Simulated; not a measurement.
## Al2HgS4 (I-4): Br_S, q = +1

Wanted: the geometry of Br_S at charge +1 in Al2HgS4 (I-4), and the states that it brings. We take a cell of 56 host atoms with 1 S taken out and 1 Br put in.

Main program and level: unnamed code; plane-wave PAW DFT, PBEsol; relaxation and single points of a defect supercell at fixed charge in a uniform background.

### Step 1. The starting structure

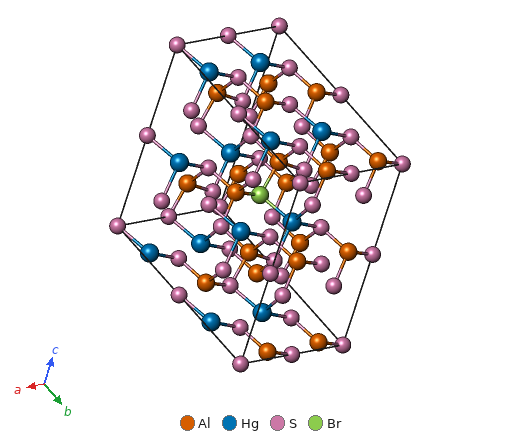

The starting structure, seen slightly off an axis (aluminium orange, mercury blue, sulfur pink, bromine green). Bonds to atoms that aren't drawn are left out. Some periodic images of atoms are drawn too.

The cell holds 56 atoms: 16 Al, 8 Hg, 31 S and 1 Br. Its edges and angles: a = 12.839 Å, b = 12.839 Å, c = 12.839 Å, α = 129.2°, β = 129.2°, γ = 74.7°. It derives from Al2HgS4 (space group I-4). Nearest the centre at fractional (0.567, 0.296, 0.501): Br39 at 0.00 Å, Al36 at 2.26 Å, Al37 at 2.27 Å, Hg52 at 2.54 Å, S33 at 3.56 Å, S41 at 3.59 Å, S14 at 3.59 Å, S6 at 3.60 Å. The cell carries charge +1.

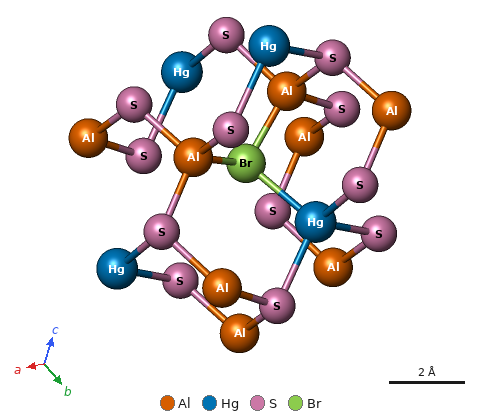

The atoms within 5 Å of the centre.

Known beforehand: the electronic dielectric constant, (6.12, 6.12, 5.71), and the static one, (10.48, 10.48, 9.47), computed on the host (DFPT, PBEsol).

The cell's shortest repeat is 11.0 Å.

### Step 2. Geometry, PBEsol

Each atom starts 0.03 Å or so off its site in a random direction. Forces are taken at the zone centre alone. The cell holds 1 electron fewer than the neutral one, with a uniform background that keeps it neutral on the whole.

The input, qp1.relax/input.yaml:

```yaml
crystal:
  lattice:
    - [-5.50830388, 5.50830388, 10.20565137]
    - [5.50830388, -5.50830388, 10.20565137]
    - [5.50830388, 5.50830388, -10.20565137]
  atoms:
    - { symbol: Al, position: [0.125, 0.375, 0.25] }
    - { symbol: Al, position: [0.25, 0.25, 0.0] }
    - { symbol: Hg, position: [0.0, 0.0, 0.0] }
    - { symbol: S, position: [0.06738923, 0.29578244, 0.00051795] }
    - { symbol: S, position: [0.29526449, 0.06687128, 0.49948205] }
    - { symbol: S, position: [0.20421756, 0.20473551, 0.27160679] }
    - { symbol: S, position: [0.43312872, 0.43261077, 0.22839321] }
    - { symbol: Al, position: [0.125, 0.375, 0.75] }
    - { symbol: Al, position: [0.25, 0.25, 0.5] }
    - { symbol: Hg, position: [0.0, 0.0, 0.5] }
    - { symbol: S, position: [0.06738923, 0.29578244, 0.50051795] }
    - { symbol: S, position: [0.29526449, 0.06687128, 0.99948205] }
    - { symbol: S, position: [0.20421756, 0.20473551, 0.77160679] }
    - { symbol: S, position: [0.43312872, 0.43261077, 0.72839321] }
    - { symbol: Al, position: [0.125, 0.875, 0.25] }
    - { symbol: Al, position: [0.25, 0.75, 0.0] }
    - { symbol: Hg, position: [0.0, 0.5, 0.0] }
    - { symbol: S, position: [0.06738923, 0.79578244, 0.00051795] }
    - { symbol: S, position: [0.29526449, 0.56687128, 0.49948205] }
    - { symbol: S, position: [0.20421756, 0.70473551, 0.27160679] }
    - { symbol: S, position: [0.43312872, 0.93261077, 0.22839321] }
    - { symbol: Al, position: [0.125, 0.875, 0.75] }
    - { symbol: Al, position: [0.25, 0.75, 0.5] }
    - { symbol: Hg, position: [0.0, 0.5, 0.5] }
    - { symbol: S, position: [0.06738923, 0.79578244, 0.50051795] }
    - { symbol: S, position: [0.29526449, 0.56687128, 0.99948205] }
    - { symbol: S, position: [0.20421756, 0.70473551, 0.77160679] }
    - { symbol: S, position: [0.43312872, 0.93261077, 0.72839321] }
    - { symbol: Al, position: [0.625, 0.375, 0.25] }
    - { symbol: Al, position: [0.75, 0.25, 0.0] }
    - { symbol: Hg, position: [0.5, 0.0, 0.0] }
    - { symbol: S, position: [0.56738923, 0.29578244, 0.00051795] }
    - { symbol: S, position: [0.79526449, 0.06687128, 0.49948205] }
    - { symbol: S, position: [0.70421756, 0.20473551, 0.27160679] }
    - { symbol: S, position: [0.93312872, 0.43261077, 0.22839321] }
    - { symbol: Al, position: [0.625, 0.375, 0.75] }
    - { symbol: Al, position: [0.75, 0.25, 0.5] }
    - { symbol: Hg, position: [0.5, 0.0, 0.5] }
    - { symbol: Br, position: [0.56738923, 0.29578244, 0.50051795] }
    - { symbol: S, position: [0.79526449, 0.06687128, 0.99948205] }
    - { symbol: S, position: [0.70421756, 0.20473551, 0.77160679] }
    - { symbol: S, position: [0.93312872, 0.43261077, 0.72839321] }
    - { symbol: Al, position: [0.625, 0.875, 0.25] }
    - { symbol: Al, position: [0.75, 0.75, 0.0] }
    - { symbol: Hg, position: [0.5, 0.5, 0.0] }
    - { symbol: S, position: [0.56738923, 0.79578244, 0.00051795] }
    - { symbol: S, position: [0.79526449, 0.56687128, 0.49948205] }
    - { symbol: S, position: [0.70421756, 0.70473551, 0.27160679] }
    - { symbol: S, position: [0.93312872, 0.93261077, 0.22839321] }
    - { symbol: Al, position: [0.625, 0.875, 0.75] }
    - { symbol: Al, position: [0.75, 0.75, 0.5] }
    - { symbol: Hg, position: [0.5, 0.5, 0.5] }
    - { symbol: S, position: [0.56738923, 0.79578244, 0.50051795] }
    - { symbol: S, position: [0.79526449, 0.56687128, 0.99948205] }
    - { symbol: S, position: [0.70421756, 0.70473551, 0.77160679] }
    - { symbol: S, position: [0.93312872, 0.93261077, 0.72839321] }
  host:
    repeats: [2, 2, 2]
    atoms:
      - { symbol: Al, position: [0.25, 0.75, 0.5] }
      - { symbol: Al, position: [0.5, 0.5, 0.0] }
      - { symbol: Hg, position: [0.0, 0.0, 0.0] }
      - { symbol: S, position: [0.13477846, 0.59156487, 0.00103589] }
      - { symbol: S, position: [0.59052898, 0.13374256, 0.99896411] }
      - { symbol: S, position: [0.40843513, 0.40947102, 0.54321358] }
      - { symbol: S, position: [0.86625744, 0.86522154, 0.45678642] }
total_charge: 1
basis:
  ecutwfc: 420
  xc_grid: 2
hamiltonian:
  xc: pbesol
kpoints:
  mp_grid: { grid: [1, 1, 1] }
scf:
  occupations: { method: fixed }
  max_iter: 60
output:
  forces: true
  charged_corrections:
    epsilon: [6.12, 6.12, 5.71]
    static_epsilon: [10.48, 10.48, 9.47]
    defect_position: [0.572681, 0.29873, 0.506774]
relax:
  f_tol: 0.02
  max_steps: 80
  random_displacement: { amplitude: 0.03, seed: 9630 }
checkpoint:
  write: "../qp1.relax.run"
  compress: false
  write_wavefunctions: true
  write_every: 100000
```

Launch:

```sh
$ dft run input.yaml --threads 4 --pin off --max-ram 6594MiB --backend cpu --events-out ev --progress --plain --runs-dir out
```

Numbers of over 12 decimals in the logs are rounded to 6 here.

Output:

```text
[... repeated set-up lines and file paths are left out, and long positions are rounded to six places ...]
Engine: dft, x86_64-unknown-linux-gnu
Pseudopotentials: kind: paw
Pseudopotential: Al, paw, valence charge 3, recommended cutoff 420 eV (normal), Al.paw
Pseudopotential: Hg, paw, valence charge 20, recommended cutoff 420 eV (normal), Hg.paw
Pseudopotential: S, paw, valence charge 6, recommended cutoff 420 eV (normal), S.paw
Pseudopotential: Br, paw, valence charge 7, recommended cutoff 420 eV (normal), Br.paw
Functional definition: PBEsol
  exchange = pbesol_x
  correlation = pbesol_c
Crystal: 56 atoms, lattice volume = 1238.615 Å³
Basis set: ecut = 420 eV, 24211 PW (Γ), exchange–correlation on 180×180×180 points (8 copies of the dense FFT grid, shifted against one another)
Bands: 256, of which v1, the nominal top of the filled ones, is band 200 counted from 1 (199 counted from 0)
Symmetry: 1 space group operations
k-points: 1
Non-local potential: Al, projectors of the file, l = 0: 2, l = 1: 2, l = 2: 1
Non-local potential: Hg, projectors of the file, l = 0: 3, l = 1: 2, l = 2: 2, l = 3: 1
Non-local potential: S, projectors of the file, l = 0: 2, l = 1: 2, l = 2: 2
Non-local potential: Br, projectors of the file, l = 0: 2, l = 1: 2, l = 2: 2
PAW form: soft (Blöchl's): semilocal exchange-correlation on the pseudo side does not see the compensation charge
PAW frozen core: Al, regenerated for the run's functional, and the local potential with it (the file was generated under x = pbe(κ = 0.804, μ = 0.219515), c = pbe(β = 0.066725))
PAW frozen core: Hg, regenerated for the run's functional, and the local potential with it (the file was generated under x = pbe(κ = 0.804, μ = 0.219515), c = pbe(β = 0.066725))
PAW frozen core: S, regenerated for the run's functional, and the local potential with it (the file was generated under x = pbe(κ = 0.804, μ = 0.219515), c = pbe(β = 0.066725))
PAW frozen core: Br, regenerated for the run's functional, and the local potential with it (the file was generated under x = pbe(κ = 0.804, μ = 0.219515), c = pbe(β = 0.066725))
PAW one-centre angular grid: Al, 110 points (default); XC on 64 Gauss nodes
PAW one-centre angular grid: Hg, 590 points (default); XC on 64 Gauss nodes
PAW one-centre angular grid: S, 110 points (default); XC on 64 Gauss nodes
PAW one-centre angular grid: Br, 110 points (default); XC on 64 Gauss nodes
Initial density: superposition of atomic densities (neutral atoms scaled as one to the charged cell's electrons: chi_scale 0, normalization atom), corrected by the library's trained network
Initial wavefunctions: pseudopotential atomic-orbital guess
Functional: x = pbesol(κ = 0.804, μ = 0.123457), c = pbesol(β = 0.046)
SCF iter   1: F=—  HF=-147955.908957 eV  |F-HF|=—  |Δ(HF+E_count)|=         —  Δρ=5.93e-3  dr2=8.32e-1  ethr=1.77e-3  ⟨swp⟩=7.0  Hψ=818  notcnv=0  defer=54
preconditioner: auto → Resta (q_TF=auto, 2.260 Å⁻¹)  ε∞=4.6  [insulator: Δε(μ)=1.916 eV  Ē_g=10.141 eV  n_scr=250 (ndim 8)  ℏωp=19.3 eV  f_vac=0.001  ε∞_Penn≈4.6]
SCF iter   2: F=—  HF=-147955.676607 eV  |F-HF|=—  |Δ(HF+E_count)|=   2.32e-1  Δρ=1.50e-3  dr2=7.78e-2  ethr=2.08e-4  ⟨swp⟩=3.0  Hψ=407  notcnv=0  defer=54
SCF iter   3: F=—  HF=-147955.661839 eV  |F-HF|=—  |Δ(HF+E_count)|=   1.48e-2  Δρ=6.57e-4  dr2=8.48e-3  ethr=1.94e-5  ⟨swp⟩=3.0  Hψ=372  notcnv=0  defer=54
SCF iter   4: F=—  HF=-147955.662429 eV  |F-HF|=—  |Δ(HF+E_count)|=   5.90e-4  Δρ=1.43e-4  dr2=4.46e-4  ethr=2.12e-6  ⟨swp⟩=3.0  Hψ=426  notcnv=0  defer=54
SCF iter   5: F=—  HF=-147955.662417 eV  |F-HF|=—  |Δ(HF+E_count)|=   1.28e-5  Δρ=4.69e-5  dr2=3.48e-5  ethr=1.12e-7  ⟨swp⟩=2.0  Hψ=340  notcnv=0  defer=54
SCF iter   6: F=-147955.662429 eV  HF=-147955.662429 eV  |F-HF|=6.81e-7  |Δ(HF+E_count)|=   1.27e-5  Δρ=1.66e-5  dr2=3.51e-6  ethr=2.50e-9  ⟨swp⟩=4.0  Hψ=828  notcnv=0
SCF 1 converged in 6 iterations: F = -147955.662429 eV  dr2 = 3.51e-6
  greatest PAW one-centre occupation: 1.000 electrons in one spin orbital (limit 2), on the Hg atom at site 30 (counted from 0), in its partial waves of l = 0
relax step   1: F+E_penalty+E_count = -147955.66242859 eV  Δ(F+E_penalty+E_count) = +0.000e0 eV  max|allowed force component| = 2.322e0 eV/Å  Δτ_max = 0.0000 Å  (6 SCF iters, dr2 threshold 1.00e-5 eV, accepted)
[... the SCF cycles and remarks between the steps are left out from here to the last step ...]
relax step   2: F+E_penalty+E_count = -147956.78998071 eV  Δ(F+E_penalty+E_count) = -1.128e0 eV  max|allowed force component| = 8.217e-1 eV/Å  Δτ_max = 0.1948 Å  (5 SCF iters, dr2 threshold 1.00e-4 eV, accepted)
relax step   3: F+E_penalty+E_count = -147957.07650273 eV  Δ(F+E_penalty+E_count) = -2.865e-1 eV  max|allowed force component| = 2.061e-1 eV/Å  Δτ_max = 0.1979 Å  (5 SCF iters, dr2 threshold 4.22e-5 eV, accepted)
relax step   4: F+E_penalty+E_count = -147957.11862258 eV  Δ(F+E_penalty+E_count) = -4.212e-2 eV  max|allowed force component| = 6.437e-2 eV/Å  Δτ_max = 0.1541 Å  (6 SCF iters, dr2 threshold 2.67e-6 eV, accepted)
relax step   5: F+E_penalty+E_count = -147957.12476373 eV  Δ(F+E_penalty+E_count) = -6.141e-3 eV  max|allowed force component| = 4.551e-2 eV/Å  Δτ_max = 0.0445 Å  (6 SCF iters, accepted)
SCF iter   1: F=—  HF=-147957.127518 eV  |F-HF|=—  |Δ(HF+E_count)|=         —  Δρ=8.93e-4  dr2=5.86e-3  ethr=1.34e-5  ⟨swp⟩=5.0  Hψ=574  notcnv=0  defer=54
SCF iter   2: F=—  HF=-147957.126420 eV  |F-HF|=—  |Δ(HF+E_count)|=   1.10e-3  Δρ=4.57e-4  dr2=1.27e-3  ethr=1.47e-6  ⟨swp⟩=2.0  Hψ=377  notcnv=0  defer=54
SCF iter   3: F=—  HF=-147957.126232 eV  |F-HF|=—  |Δ(HF+E_count)|=   1.88e-4  Δρ=6.88e-5  dr2=4.87e-5  ethr=3.18e-7  ⟨swp⟩=2.0  Hψ=375  notcnv=0  defer=53
SCF iter   4: F=—  HF=-147957.127315 eV  |F-HF|=—  |Δ(HF+E_count)|=   1.08e-3  Δρ=1.40e-5  dr2=3.75e-6  ethr=1.22e-8  ⟨swp⟩=2.0  Hψ=340  notcnv=0  defer=52
SCF iter   5: F=—  HF=-147957.127316 eV  |F-HF|=—  |Δ(HF+E_count)|=   1.89e-7  Δρ=4.95e-6  dr2=4.39e-7  ethr=9.37e-10  ⟨swp⟩=2.0  Hψ=396  notcnv=0  defer=52
SCF iter   6: F=-147957.127316 eV  HF=-147957.127316 eV  |F-HF|=1.16e-10  |Δ(HF+E_count)|=   1.66e-7  Δρ=1.44e-6  dr2=4.10e-8  ethr=2.50e-11  ⟨swp⟩=4.0  Hψ=828  notcnv=0
SCF 6 converged in 6 iterations: F = -147957.127316 eV  dr2 = 4.10e-8
relax step   6: F+E_penalty+E_count = -147957.12731573 eV  Δ(F+E_penalty+E_count) = -2.552e-3 eV  max|allowed force component| = 1.874e-2 eV/Å  Δτ_max = 0.0411 Å  (6 SCF iters, accepted)
NSCF: frozen V_eff on 1 k-points
the band table was solved once a step of the walk had ended and its energy, with any forces and stress, was formed, with the checks that follow a solve (1195 applications of the Hamiltonian). They found nothing against the state; [...]
SCF converged after 6 iterations
Free energy (F): -147957.127316 eV
Harris-Foulkes:  -147957.127316 eV  (|F-HF|=1.16e-10)
Internal energy: -147957.127316 eV  (E = F + TS)
E sigma→0 (E₀):  -147957.127316 eV
Fermi energy:    5.001039 eV
--- Per-component energies (eV) ---
  E_band       = -4421.914498
  E_kinetic    = 8640.342931
  E_local      = -36889.355990  (includes V_loc(G=0)·N_el)
  E_nonlocal   = 1731.429203
  E_hartree    = 15606.548259
  E_xc         = -5612.792876
  E_vxc        = -5359.043010  (∫ρ·V_xc dr)
  E_paw        = -105988.795048  (= ΣΔE_a)
  E_vpaw       = -3758.382417  (= ΣTr[D̂ρ^β])
  E_aug_tail   = 0.007280  (compensation charges beyond the density's cutoff)
  E_ewald      = -25449.459210
  E_core_change = 4.948133  (= ΣΔE_core)
  E_smearing   = -0.000000  (= −TS)
  E_closure    = -0.000000  (closes the sum)
  E_deformation_potential = 12.102654  (in the stress; not in F)
  Σ components = -147957.127316   (vs F -147957.127316, Δ=0.00e0)
--- Forces (eV/Å), atoms counted from 1 ---
  atom   1  Al     0.00242625    -0.00003981     0.00545113
  atom   2  Al    -0.00661943    -0.00941433    -0.01259903
  [... 3 atoms left out ...]
  atom   6  S     -0.00066729    -0.00156903    -0.00302872
  [... 7 atoms left out ...]
  atom  14  S      0.00220614    -0.00060592    -0.00028223
  [... 6 atoms left out ...]
  atom  21  S      0.00457914     0.00370659    -0.00035100
  [... 11 atoms left out ...]
  atom  33  S     -0.00023257     0.00092087    -0.00632329
  [... 2 atoms left out ...]
  atom  36  Al     0.00235166     0.00183621    -0.00173531
  atom  37  Al     0.00299996    -0.00649739    -0.00206457
  [... 1 atom left out ...]
  atom  39  Br    -0.01161970     0.00288636    -0.00759191
  [... 1 atom left out ...]
  atom  41  S     -0.00435073     0.00141455     0.00190310
  atom  42  S      0.00641268    -0.00205235    -0.00190673
  [... 9 atoms left out ...]
  atom  52  Hg    -0.01873806    -0.00363762     0.00252747
  [... 4 atoms left out ...]
  max |Σ_I F_I| component: 2.91e-5 eV/Å
--- Charged-cell corrections in eV (Makov–Payne, q = +1.000 e, ε = [10.480, 10.480, 9.470]) ---
  F (periodic)     = -147957.127316  (uncorrected; the corrections below are reported, never added to it)
  E_corr1          = +0.189999  (monopole, q²α_M/2ε̄L, of the cell on which ε is isotropic)
  F Makov-Payne    = -147956.937317  (F + E_corr1; no measured alignment; for a localised charge, not one spread in a band: unchecked)
  no potential alignment in this run, which stands beside a crystal: run the host's input off dft write-host-input, and read the two finished runs by dft place-levels (neither reads a slab, a wire or a sheet, whose cell leaves a vacuum)
--- Band table (eV) ---
  k-point 0: bands = ["-108.8387", "-108.5267", "-108.5027", "-108.5001", [... 248 left out ...] "11.5392", "11.6172", "11.6355", "11.6930"]
--- Relaxed structure (6 steps of the walk, 6 accepted, 0 SCFs on fresh bases) ---
  F+E_penalty+E_count = -147957.12731573 eV   max|allowed force component| = 1.874e-2 eV/Å
  atoms:
    - { symbol: Al, position: [0.124874, 0.374668, 0.250665] }
    - { symbol: Al, position: [0.246911, 0.245124, -0.005551] }
    [... 3 atoms left out ...]
    - { symbol: S, position: [0.206145, 0.205665, 0.273970] }
    [... 7 atoms left out ...]
    - { symbol: S, position: [0.431800, 0.433407, 0.730244] }
    [... 6 atoms left out ...]
    - { symbol: S, position: [0.434355, 0.932810, 0.229593] }
    [... 11 atoms left out ...]
    - { symbol: S, position: [0.797690, 0.064181, 0.500579] }
    [... 2 atoms left out ...]
    - { symbol: Al, position: [0.627313, 0.378879, 0.769194] }
    - { symbol: Al, position: [0.766392, 0.241362, 0.496672] }
    [... 1 atom left out ...]
    - { symbol: Br, position: [0.570352, 0.301613, 0.503159] }
    [... 1 atom left out ...]
    - { symbol: S, position: [0.703516, 0.201536, 0.769614] }
    - { symbol: S, position: [0.934916, 0.432902, 0.729669] }
    [... 9 atoms left out ...]
    - { symbol: Hg, position: [0.482949, 0.543428, 0.489860] }
    [... 4 atoms left out ...]
```

The job ended after 15 s (4 threads of AMD EPYC 9R45, shared host; peak memory 1.6 GiB).

Step by step:

```
step  energy less that of the first step (eV)  largest force component (eV/Å)
   1                                   0.0000                          2.3216
   2                                  -1.1276                          0.8217
   3                                  -1.4141                          0.2061
   4                                  -1.4562                          0.0644
   5                                  -1.4623                          0.0455
   6                                  -1.4649                          0.0187
```

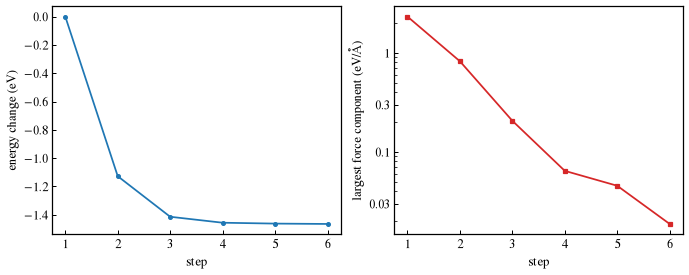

Energy and largest force along the relaxation.

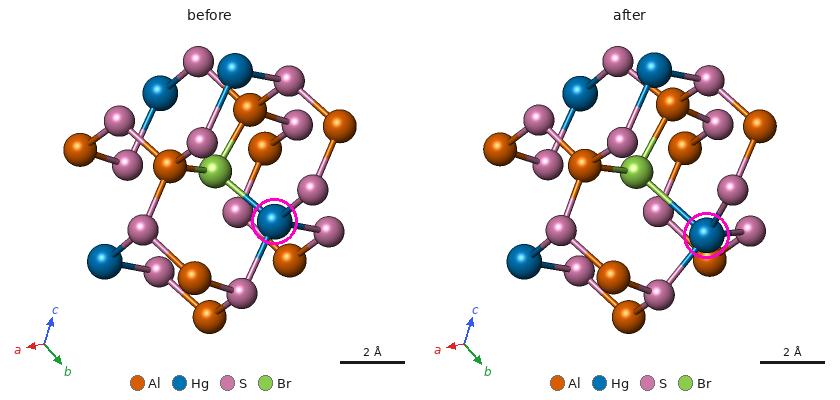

Before and after: the atoms that start within 5 Å of the centre. Hg52, which moves most, is ringed if it is among them.

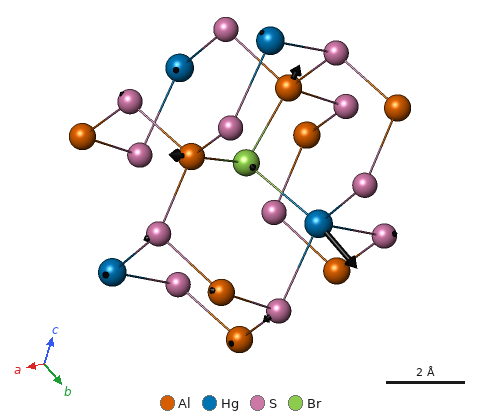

Displacements in the relaxation from the typed sites near the centre, exaggerated, the mean shift taken out; the longest in the cell stands for 0.61 Å.

The atoms that moved most (Å, from the sites as typed, ahead of the random displacement, the mean shift of all atoms taken out):

```
atom      dx      dy      dz  length
Hg52   0.277  -0.392   0.370   0.606
Al37  -0.157   0.117   0.111   0.225
Al36   0.114   0.094  -0.135   0.200
  S7  -0.101  -0.024   0.038   0.110
 S34  -0.075  -0.012   0.002   0.076
Hg31  -0.038  -0.031  -0.049   0.069
Br39   0.030  -0.004   0.061   0.068
Al29  -0.040   0.039   0.032   0.064
```

The largest force component ends at 0.0187 eV/Å, within the tolerance of 0.02 eV/Å. The energy fell by 1.46 eV, counted from the randomly displaced start.

Neighbours of Br39 at the end:

```
atom  distance (Å)
Al37         2.469
Al36         2.476
Hg52         3.085
  S6         3.621
 S33         3.621
 S14         3.641
 S41         3.644
 S21         3.661
```

(Part 1 of 2 ends here.)

[Logs are printed without paths, hosts, clocks, repeated set-up lines and the standing remarks that a program may print on its own settings, such as how far it seeks lower states.]

[Hosts, paths, dates, database ids (printed as entryN), source tags and the programs' standing remarks are cut or masked in the printed files.]

[A defect's name tells the site on which it was built; relaxed atoms can leave that site.]

[For some hosts the program warned that the k-mesh of the response run may be too coarse for force constants and the static dielectric constant; such warnings are not shown here.]
